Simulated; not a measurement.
**SiO2+ (doublet): inputs that go wrong**

3 inputs are run for SiO2+ (doublet) as typed; the log has to tell whether the result can be used and what must change.

Method: the settings change from run to run; program: unnamed code, Gaussian basis.

22 further runs of the same task are left out: 12 that didn't finish, 10 set aside as unsound or not needed. Runs told in other sessions of the task aren't counted.

### Step 1. What is computed

The geometry is a PBE0/def2-TZVP stationary point (not a proven minimum) of the parent state, kept for this charge and spin.

3 atoms, charge 1, spin multiplicity 2.

Atoms are counted from 1 here; the program's logs count them from 0.

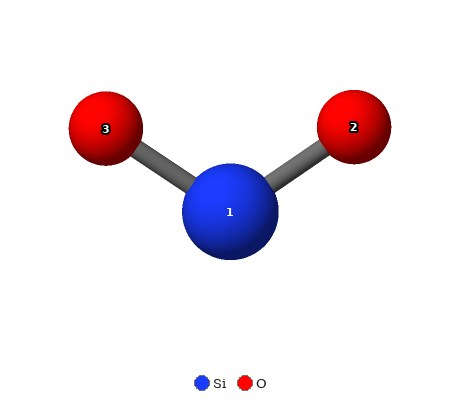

The structure; silicon blue, oxygen red; atoms are numbered from 1 in the order of the file.

### Step 2. Attempt 1

in.yaml reads:

```yaml
crystal:
  periodic: [false, false, false]
  atoms:
    - {symbol: Si, position_ang: [0.000000, -0.471221, 0.000000]}
    - {symbol: O, position_ang: [0.000000, 0.413593, -1.306543]}
    - {symbol: O, position_ang: [0.000000, 0.413593, 1.306543]}
basis:
  gaussian: {orbitals: cc-pVDZ}
total_charge: 1
magnetization: {spin_polarized: false, initial_magnetization: 1}
correlation: {method: bccd, electrons: outside_noble_gas}
scf: {max_iter: 3}
```

Command:

```console
> dft run in.yaml --threads 1 --pin off --events-out ev --progress --plain --max-ram 2393MiB
```

The log of the run:

```text
Error: invalid value for `basis.gaussian`: such a run doesn't read scf.max_iter; remove what it names
```

It took 0.03 s on 1 thread of Arm Neoverse V2, shared host.

**Diagnosis.** The run was refused. The input holds a key that the program doesn't read here. Cure: remove it or spell it as the reference does.

### Step 3. Attempt 2

in.yaml reads:

```yaml
crystal:
  periodic: [false, false, false]
  atoms:
    - {symbol: Si, position_ang: [0.000000, -0.471221, 0.000000]}
    - {symbol: O, position_ang: [0.000000, 0.413593, -1.306543]}
    - {symbol: O, position_ang: [0.000000, 0.413593, 1.306543]}
basis:
  gaussian: {orbitals: 6-31G}
total_charge: 1
magnetization: {spin_polarized: false, initial_magnetization: 1}
correlation: {method: sc_nevpt2, electrons: outside_noble_gas, active_space: {window: {electrons: 3, orbitals: 3}, states: [{multiplicity: 2, irrep: Sigma, weights: [1]}]}}
accuracy: high
```

The command is unchanged.

The log of the run:

```text
Functional definition: HF
  name "HF"
  cite "Fock, Z. Phys. 61, 126 (1930) doi:10.1007/BF01340294"
  parent pbe
  exchange = exact_x
  correlation = 0
the irreps are read with x along [1.000, -0.000, 0.000], y along [0.000, 0.000, -1.000] and z along [0.000, 1.000, 0.000] of the geometry given
616 factors; integrals over basis functions are off by at most 3.4e-9 eV
mean field evaluation 1: about -11908.4224 eV, gradient 6.1e1 eV
mean field evaluation 2: about -11908.5122 eV, gradient 6.1e1 eV
mean field evaluation 4: about -11917.5521 eV, gradient 1.0e1 eV
mean field evaluation 8: about -11918.1789 eV, gradient 1.5e0 eV
mean field evaluation 16: about -11918.3267 eV, gradient 1.7e-1 eV
mean field evaluation 32: about -11919.4195 eV, gradient 5.3e-2 eV
mean field evaluation 64: about -11915.7196 eV, gradient 5.6e-4 eV
mean field evaluation 96: about -11919.1671 eV, gradient 7.3e-1 eV
mean field evaluation 128: about -11900.4876 eV, gradient 4.1e1 eV
mean field evaluation 160: about -11919.1942 eV, gradient 3.4e-1 eV
mean field evaluation 192: about -11917.8537 eV, gradient 7.9e-1 eV
mean field evaluation 224: about -11918.3293 eV, gradient 9.1e-5 eV
mean field -11919.41958107 eV, -438.0305903315 hartree, gradient 1.7e-8 eV, S^2 0.750000; 12 other end points of the search recorded, 0 dependent functions left out
reference -11918.32929585 eV, -437.9905230886 hartree; 15, 14 occupied and 16, 17 virtual orbitals, 616 factors
Error: the irrep Sigma is not accepted for these orbitals, which take A1, B1, B2, A2, or 1 to 4
```

Run time: 1.2 s. Hardware: 1 thread of Arm Neoverse V2, shared host.

What is wrong: The run stopped with an error. The symmetry label isn't among those of the (sub)group in which the program labels its orbitals. To mend it, name an irrep that the log lists.

### Step 4. Attempt 3

in.yaml reads:

```yaml
crystal:
  periodic: [false, false, false]
  atoms:
    - {symbol: Si, position_ang: [0.000000, -0.471221, 0.000000]}
    - {symbol: O, position_ang: [0.000000, 0.413593, -1.306543]}
    - {symbol: O, position_ang: [0.000000, 0.413593, 1.306543]}
basis:
  gaussian: {orbitals: cc-pVDZ}
total_charge: 1
magnetization: {spin_polarized: false, initial_magnetization: 1}
correlation: {method: ccsd_t, frozen_orbitals: {Si: 9}}
accuracy: high
```

The command is unchanged.

The log of the run:

```text
Functional definition: HF
  name "HF"
  cite "Fock, Z. Phys. 61, 126 (1930) doi:10.1007/BF01340294"
  parent pbe
  exchange = exact_x
  correlation = 0
Error: "frozen_orbitals" has no count for O
```

Run time: 0.03 s. Hardware: 1 thread of Arm Neoverse V2, shared host.

Diagnosis: The run was refused. The frozen-orbital counts are incomplete or too large. Cure: leave frozen_orbitals out, or give each element a count that its core has.

### Step 5. How the runs ended

| attempt | level | ended | cause | time |
| --- | --- | --- | --- | --- |
| 1 | BCCD on ROHF/cc-pVDZ | refused | the input holds a key that the program doesn't read here | 0.03 s |
| 2 | NEVPT2(3,3)/6-31G | stopped by an error | the symmetry label isn't among those of the (sub)group in which the program labels its orbitals | 1.2 s |
| 3 | CCSD(T) on ROHF/cc-pVDZ | refused | the frozen-orbital counts are incomplete or too large | 0.03 s |

2 refused, 1 stopped by an error.
